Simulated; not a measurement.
# AlHO (singlet): one geometry, many settings at distance Al1–O2 = 1.544 Å

Aim: run AlHO (singlet) at one geometry under a spread of methods and options, and see what each costs and gives.

Method: the settings change from run to run; program: unnamed code, Gaussian basis.

41 further runs of the same task are left out: 24 for a known fault of the program, 12 that didn't finish, 5 set aside as unsound or not needed.

## 1. What is computed

The geometry derives from a PBE0/def2-TZVP stationary point (not a proven minimum). One bond is set to the value named and the two fragments are kept rigid.

3 atoms, charge 0, spin multiplicity 1.

Atoms are counted from 1 here; the program's logs count them from 0.

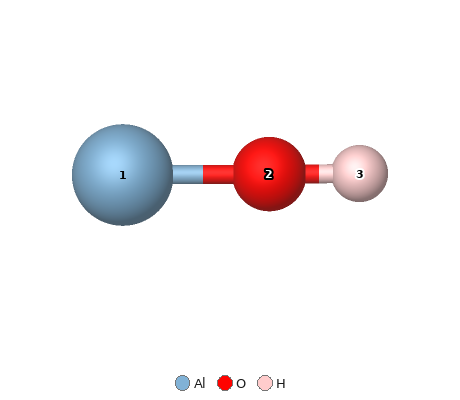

The geometry (aluminium light blue, oxygen red, hydrogen pink); atoms are numbered from 1 in the order of the file.

## 2. BCCD(T)/6-31G

The input, in.yaml:

```yaml
crystal:
  periodic: [false, false, false]
  atoms:
    - {symbol: Al, position_ang: [0.000000, 0.000000, 1.346012]}
    - {symbol: O, position_ang: [0.000000, 0.000000, -0.197988]}
    - {symbol: H, position_ang: [0.000000, 0.000000, -1.148024]}
basis:
  gaussian: {orbitals: 6-31G}
magnetization: {spin_polarized: true, initial_magnetization: 0}
hamiltonian: {xc: {name: r2SCAN}}
correlation: {method: bccd_t, electrons: outside_noble_gas, diis_vectors: 12}
```

Started as:

```console
$ dft run in.yaml --threads 1 --pin off --events-out ev --progress --plain --max-ram 2393MiB
```

The log of the run, cut to the lines that bear on the results:

```text
Functional definition: r2SCAN
  name "r2SCAN"
  cite "Furness, Kaplan, Ning, Perdew & Sun, J. Phys. Chem. Lett. 11, 8208 (2020) doi:10.1021/acs.jpclett.0c02405"
  cite "Furness, Kaplan, Ning, Perdew & Sun, J. Phys. Chem. Lett. 11, 9248 (2020) doi:10.1021/acs.jpclett.0c03077"
  parent r2scan
[...]
248 factors; integrals over basis functions are off by at most 2.9e-4 eV
[...]
mean field -8657.53018526 eV, -318.1583660234 hartree, gradient 2.1e-6 eV, S^2 0.000000; 0 other end points of the search recorded, 0 dependent functions left out
6 core orbitals not correlated: weight in the atoms' cores, before any rotation towards them, 1.000 or more for the frozen orbitals, at most 0.000 for the correlated occupied ones
reference -8635.13985812 eV, -317.3355366778 hartree; 5, 5 occupied and 13, 13 virtual orbitals, 248 factors
second order -4.35722839 eV of doubles, -0.16500380 eV of singles
cycle   1  -4.33842340 eV  change    1.8e-1 eV  update   9.0e-2
[...]
cycle   8  -4.60627404 eV  change    4.2e-6 eV  update   1.1e-5
perturbative correction -0.08506597 eV, -0.0031261167 hartree
Total energy: -8639.83119812 eV, -317.5079402430 hartree
```

Wall time 2.1 s (1 thread of Arm Neoverse V1, shared host).

From the report: ⟨S²⟩ of the determinant 0.000 (pure singlet: 0.00); correlation -4.6913 eV; largest double amplitude 0.10.

## 3. MRCISD+Q(relaxed)(6,5)/STO-3G

The input, in.yaml:

```yaml
crystal:
  periodic: [false, false, false]
  atoms:
    - {symbol: Al, position_ang: [0.000000, 0.000000, 1.346012]}
    - {symbol: O, position_ang: [0.000000, 0.000000, -0.197988]}
    - {symbol: H, position_ang: [0.000000, 0.000000, -1.148024]}
basis:
  gaussian: {orbitals: STO-3G, fitting: {mean_field: def2-universal-jkfit}}
hamiltonian: {pseudopotentials: {relativity: scalar}}
correlation: {method: fic_mrcisd_q_relaxed, electrons: outside_noble_gas, active_space: {window: {electrons: 6, orbitals: 5}}}
```

Same command.

The log of the run, cut to the lines that bear on the results:

```text
Functional definition: HF
  name "HF"
  cite "Fock, Z. Phys. 61, 126 (1930) doi:10.1007/BF01340294"
  parent pbe
[...]
223 factors; integrals over basis functions are off by at most 7.0e-3 eV
[...]
mean field -8538.26040022 eV, -313.7752822675 hartree, gradient 1.3e-6 eV, S^2 0.000000; 0 other end points of the search recorded, 0 dependent functions left out
reference -8538.26040022 eV, -313.7752822675 hartree; 11, 11 occupied and 4, 4 virtual orbitals, 223 factors
state -8539.11597033 eV, -313.8067238890 hartree
contracted CI cycle   1: correlation 0.00000000 eV, 0.0000000000 hartree, residual 8.37e0 eV
contracted CI cycle   2: correlation -1.18541721 eV, -0.0435632791 hartree, residual 1.78e0 eV
contracted CI cycle   3: correlation -1.24786024 eV, -0.0458580181 hartree, residual 7.85e-1 eV
contracted CI cycle   4: correlation -1.25758120 eV, -0.0462152568 hartree, residual 2.90e-1 eV
contracted CI cycle   5: correlation -1.25904814 eV, -0.0462691657 hartree, residual 1.03e-1 eV
contracted CI cycle   6: correlation -1.25922460 eV, -0.0462756505 hartree, residual 2.99e-2 eV
contracted CI cycle   7: correlation -1.25924243 eV, -0.0462763059 hartree, residual 6.37e-3 eV
contracted CI cycle   8: correlation -1.25924322 eV, -0.0462763349 hartree, residual 1.89e-3 eV
contracted CI cycle   9: correlation -1.25924329 eV, -0.0462763374 hartree, residual 6.26e-4 eV
state -8539.11597033 eV, -313.8067238890 hartree; corrected -8540.40706576 eV, -313.8541707707 hartree
Total energy: -8540.40706576 eV, -313.8541707707 hartree
Relativity: scalar
```

It took 0.51 s on 1 thread of Arm Neoverse V1, shared host.

From the report: 28 determinants; active occupations 1.99, 1.99, 1.94, 0.04, 0.04.

## 4. BCCD(T) on UHF/6-31G

The input, in.yaml:

```yaml
crystal:
  periodic: [false, false, false]
  atoms:
    - {symbol: Al, position_ang: [0.000000, 0.000000, 1.346012]}
    - {symbol: O, position_ang: [0.000000, 0.000000, -0.197988]}
    - {symbol: H, position_ang: [0.000000, 0.000000, -1.148024]}
basis:
  gaussian: {orbitals: 6-31G}
magnetization: {spin_polarized: true, initial_magnetization: 0}
correlation: {method: bccd_t, electrons: all}
output: {forces: true}
```

Launched as before.

The log of the run, cut to the lines that bear on the results:

```text
Functional definition: HF
  name "HF"
  cite "Fock, Z. Phys. 61, 126 (1930) doi:10.1007/BF01340294"
  parent pbe
[...]
248 factors; integrals over basis functions are off by at most 2.9e-4 eV
[...]
mean field -8635.39984802 eV, -317.3450911303 hartree, gradient 1.8e-6 eV, S^2 0.000000; 2 other end points of the search recorded, 0 dependent functions left out
reference -8635.39984802 eV, -317.3450911303 hartree; 11, 11 occupied and 13, 13 virtual orbitals, 248 factors
second order -4.19514274 eV of doubles, -0.00000000 eV of singles
cycle   1  -4.26299815 eV  change   -6.8e-2 eV  update   8.1e-2
[...]
cycle  12  -4.49591520 eV  change   -1.1e-7 eV  update   1.6e-7
perturbative correction -0.08817479 eV, -0.0032403639 hartree
[...]
Total energy: -8639.98393801 eV, -317.5135533305 hartree
Atom 0 at     0.000000     0.000000     1.346012 Å, force     0.000000    -0.000000     7.094592 eV/Å
Atom 1 at     0.000000     0.000000    -0.197988 Å, force    -0.000000    -0.000000    -6.725499 eV/Å
Atom 2 at     0.000000     0.000000    -1.148024 Å, force     0.000000    -0.000000    -0.369094 eV/Å
Dipole moment:    -0.000000    -0.000000    -0.376442 e Å
```

It took 2 s on 1 thread of Arm Neoverse V1, shared host.

From the report: ⟨S²⟩ of the determinant 0.000 (pure singlet: 0.00); correlation -4.5841 eV; largest double amplitude 0.10.

## 5. CCSD on UHF/aug-cc-pVDZ

in.yaml: that of step 4 with these lines changed.

```diff
@@ -7,5 +7,4 @@
 basis:
-  gaussian: {orbitals: 6-31G}
+  gaussian: {orbitals: aug-cc-pVDZ}
 magnetization: {spin_polarized: true, initial_magnetization: 0}
-correlation: {method: bccd_t, electrons: all}
-output: {forces: true}
+correlation: {method: ccsd, electrons: outside_noble_gas, diis_vectors: 1}
```

Launched as before.

The log of the run, cut to the lines that bear on the results:

```text
Functional definition: HF
  name "HF"
  cite "Fock, Z. Phys. 61, 126 (1930) doi:10.1007/BF01340294"
  parent pbe
[...]
575 factors; integrals over basis functions are off by at most 8.3e-4 eV
[...]
mean field -8637.01397283 eV, -317.4044091233 hartree, gradient 1.5e-6 eV, S^2 0.000000; 2 other end points of the search recorded, 0 dependent functions left out
6 core orbitals not correlated: weight in the atoms' cores, before any rotation towards them, 1.000 or more for the frozen orbitals, at most 0.000 for the correlated occupied ones
reference -8637.01397283 eV, -317.4044091233 hartree; 5, 5 occupied and 48, 48 virtual orbitals, 575 factors
second order -6.84661810 eV of doubles, -0.00000000 eV of singles
cycle   1  -6.98192058 eV  change   -1.4e-1 eV  update   8.3e-2
[...]
cycle  15  -7.26484970 eV  change   -1.2e-6 eV  update   4.7e-6
Total energy: -8644.27882253 eV, -317.6713874255 hartree
```

Wall time 2 s (1 thread of Arm Neoverse V1, shared host).

From the report: ⟨S²⟩ of the determinant 0.000 (pure singlet: 0.00); correlation -7.2648 eV; T1 0.016; largest double amplitude 0.09.

## 6. CCSD(T) on RHF/cc-pVTZ-DK

The input, in.yaml:

```yaml
crystal:
  periodic: [false, false, false]
  atoms:
    - {symbol: Al, position_ang: [0.000000, 0.000000, 1.346012]}
    - {symbol: O, position_ang: [0.000000, 0.000000, -0.197988]}
    - {symbol: H, position_ang: [0.000000, 0.000000, -1.148024]}
basis:
  gaussian: {orbitals: cc-pVTZ-DK}
magnetization: {spin_polarized: false}
hamiltonian: {pseudopotentials: {relativity: none}}
correlation: {method: ccsd_t, electrons: outside_noble_gas}
accuracy: high
output: {forces: true}
```

The command is unchanged.

The log of the run, cut to the lines that bear on the results:

```text
Functional definition: HF
  name "HF"
  cite "Fock, Z. Phys. 61, 126 (1930) doi:10.1007/BF01340294"
  parent pbe
[...]
1126 factors; integrals over basis functions are off by at most 3.6e-9 eV
[...]
mean field -8635.24763167 eV, -317.3394972828 hartree, gradient 3.1e-8 eV, S^2 0.000000; 0 other end points of the search recorded, 0 dependent functions left out
6 core orbitals not correlated: weight in the atoms' cores, before any rotation towards them, 1.000 or more for the frozen orbitals, at most 0.000 for the correlated occupied ones
reference -8635.24763167 eV, -317.3394972828 hartree; 5, 5 occupied and 67, 67 virtual orbitals, 1126 factors
second order -8.14812005 eV of doubles, -0.00000000 eV of singles
cycle   1  -8.19545690 eV  change   -4.7e-2 eV  update   7.6e-2
[...]
cycle  21  -8.48112622 eV  change   6.4e-10 eV  update   1.1e-9
perturbative correction -0.28748876 eV, -0.0105650172 hartree
[...]
WARN: the results are in doubt because the basis set is contracted for relativity, which is off
Total energy: -8644.01624666 eV, -317.6617379401 hartree
Atom 0 at     0.000000     0.000000     1.346012 Å, force     0.000000    -0.000000     5.790897 eV/Å
Atom 1 at     0.000000     0.000000    -0.197988 Å, force    -0.000000    -0.000000    -5.865949 eV/Å
Atom 2 at     0.000000     0.000000    -1.148024 Å, force     0.000000     0.000000     0.075052 eV/Å
Dipole moment:    -0.000000    -0.000000    -0.395540 e Å
In doubt: the basis set is contracted for relativity, which is off
```

It took 15 s on 1 thread of Arm Neoverse V1, shared host; peak memory 0.39 GiB.

From the report: correlation -8.7686 eV; T1 0.014; largest double amplitude 0.10. The program marks this result as in doubt; its last lines say why.

## 7. The runs in one table

Where basis and cores are those of an earlier FCI/6-31G run (-8639.8862 eV), and the state is the same kind, the miss against it is given. † marks a result that the program doubts.

```csv
level,correlated,functions,energy (eV),from FCI (meV),time
BCCD(T)/6-31G (on r2SCAN orbitals),outside noble gas,24,-8639.8312,55.0,2.1 s
"MRCISD+Q(relaxed)(6,5)/STO-3G (relativity set)",outside noble gas,15,-8540.4071,,0.51 s
BCCD(T) on UHF/6-31G,all,24,-8639.9839,,2 s
CCSD on UHF/aug-cc-pVDZ,outside noble gas,59,-8644.2788,,2 s
CCSD(T) on RHF/cc-pVTZ-DK †,outside noble gas,78,-8644.0162,,15 s
```

## 8. Outcome

| quantity | value |
| --- | --- |
| runs | 5 |
| quickest | MRCISD+Q(relaxed)(6,5)/STO-3G (relativity set), 0.51 s |
| slowest | CCSD(T) on RHF/cc-pVTZ-DK †, 15 s |

**Reading.** Total energies in different bases, with other cores or another treatment of relativity can't be set against each other. CCSD(T) on RHF/cc-pVTZ-DK † took 29 times as long as MRCISD+Q(relaxed)(6,5)/STO-3G (relativity set); the jobs differ in more than the method. Cores frozen from Kohn-Sham orbitals shift the total energy.
